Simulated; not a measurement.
# Single-point calculation of C$_{2}$H$_{4}$Na (charge +1)

The run: single-point calculation of C$_{2}$H$_{4}$Na, charge +1. Method and program: RHF-CCSD(T), frozen core/def2-TZVPP.

The geometry comes from this level: PBE0-D4/def2-TZVP.

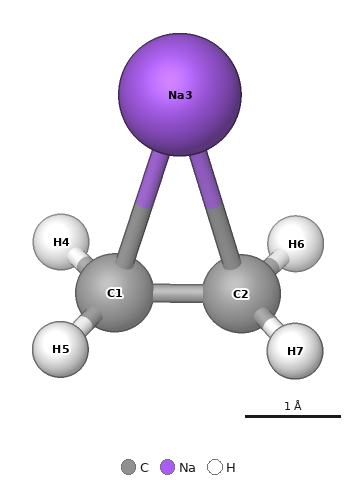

*The input geometry (ball-and-stick view, seen at a tilt; atoms are numbered from 1 in the order of the input). Sticks mark near contacts.*

Bond lengths as drawn: C–C 1.33 Å, C–H 1.09 Å and C–Na 2.72 Å.

**Input**
```yaml
crystal:
  periodic: [false, false, false]
  atoms:
    - {symbol: C, position_ang: [-0.190097, -0.129891, -0.451736]}
    - {symbol: C, position_ang: [0.638700, -0.450562, 0.541926]}
    - {symbol: Na, position_ang: [0.260064, -2.795248, -0.789784]}
    - {symbol: H, position_ang: [-1.268708, -0.143079, -0.319134]}
    - {symbol: H, position_ang: [0.180413, 0.239421, -1.404355]}
    - {symbol: H, position_ang: [0.267037, -0.737155, 1.522181]}
    - {symbol: H, position_ang: [1.716184, -0.354802, 0.436882]}
basis:
  gaussian: {orbitals: def2-TZVPP}
total_charge: 1
correlation: {method: ccsd_t}
```

Hardware: 2 threads of AMD EPYC, 108 GiB of memory available, shared host.

Command:
```bash
dft run in.yaml --threads 2 --pin off --events-out ev --progress --plain --max-ram 4352MiB
```

**Output**
```
Functional definition: HF
  name "HF"
  cite "Fock, Z. Phys. 61, 126 (1930) doi:10.1007/BF01340294"
  parent pbe
  exchange = exact_x
  correlation = 0
969 factors; integrals over basis functions are off by at most 9.8e-4 eV
mean field evaluation 1: about -6519.5164 eV, gradient 4.4e1 eV
mean field evaluation 2: about -6519.5210 eV, gradient 4.4e1 eV
mean field evaluation 4: about -6524.1317 eV, gradient 2.0e0 eV
mean field evaluation 8: about -6524.1486 eV, gradient 2.3e-4 eV
mean field evaluation 16: about -6524.1483 eV, gradient 2.1e-1 eV
mean field -6524.14859735 eV, -239.7580387260 hartree, gradient 2.4e-6 eV, S^2 0.000000; 0 other end points of the search recorded, 0 dependent functions left out
3 core orbitals not correlated: weight in the atoms' cores, before any rotation towards them, 1.000 or more for the frozen orbitals, at most 0.000 for the correlated occupied ones
reference -6524.14859735 eV, -239.7580387260 hartree; 10, 10 occupied and 137, 137 virtual orbitals, 969 factors
second order -13.45218593 eV of doubles, -0.00000000 eV of singles
cycle   1  -13.90975198 eV  change   -4.6e-1 eV  update   6.6e-2
cycle   2  -14.20160014 eV  change   -2.9e-1 eV  update   2.1e-2
cycle   3  -14.25011850 eV  change   -4.9e-2 eV  update   8.9e-3
cycle   4  -14.24825108 eV  change    1.9e-3 eV  update   2.5e-3
cycle   5  -14.24857406 eV  change   -3.2e-4 eV  update   6.5e-4
cycle   6  -14.24863590 eV  change   -6.2e-5 eV  update   1.8e-4
cycle   7  -14.24862174 eV  change    1.4e-5 eV  update   5.4e-5
cycle   8  -14.24862539 eV  change   -3.7e-6 eV  update   1.8e-5
```

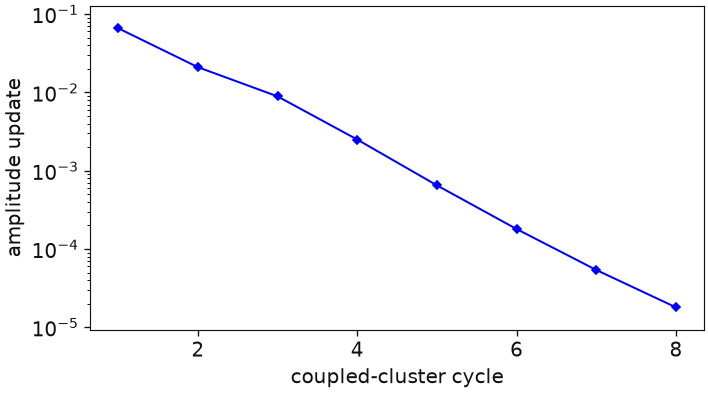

*Convergence of the coupled-cluster equations: amplitude update against the coupled-cluster cycle.*

The residual falls at every step.

```
perturbative correction -0.45784572 eV, -0.0168255199 hartree
Total energy: -6538.85506847 eV, -240.2984915710 hartree
```

**Summary**

```csv
quantity,value
outcome,converged
total energy,−6538.8551 eV
mean-field energy,−6524.1486 eV
CCSD correlation,−14.2486 eV
(T) correction,−0.4578 eV
T1 diagnostic,0.009
SCF solution under orbital rotations,stable
wall time,6 s (CPU time 11 s)
peak memory,1.1 GiB
```
